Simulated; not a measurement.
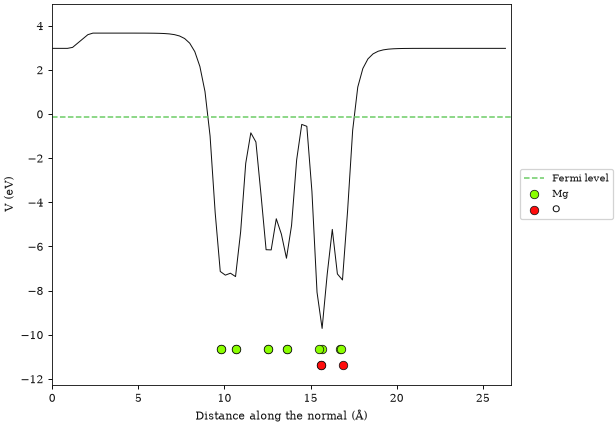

Plane-averaged electrostatic potential energy of an electron across the slab; circles at the bottom mark the heights of the atoms (positions after relaxation).

System: a (100) slab cut from Mg (P6_3/mmc), of composition Mg4O (not the bulk's), ended by Mg planes, 15 atoms in the cell.

Method: DFT PBE+D3(BJ), scalar-relativistic, plane waves, PAW, no spin polarisation, 3×4×1 k mesh, 420 eV cutoff, Gaussian smearing of 0.1 eV.

Read off the work function of each face.

Answer. The work function is 3.13 eV at the right face and 3.82 eV at the left.

Do the two faces differ, and what does that say about the slab's dipole?

Answer. The vacuum level is 0.69 eV higher at the left than at the right, so the slab carries a dipole along its normal; the ramp in the vacuum, at or near the edge of the plot, is the dipole correction that keeps each side flat.

How thick are slab and vacuum?

Answer. The outermost atoms are 7.1 Å apart, which leaves 19.5 Å of vacuum in a cell 26.6 Å high.

Cost: the PBE+D3(BJ) relaxation behind this (15 atoms in its input) took 16 min on 4 threads of Arm Neoverse V1, with a peak memory of 1.8 GiB. Launch command: `dft run input.yaml --threads 4 --pin off --max-ram 10240MiB --backend cpu --events-out ev --progress --plain --runs-dir out`. The host was shared, and the program was a development build.
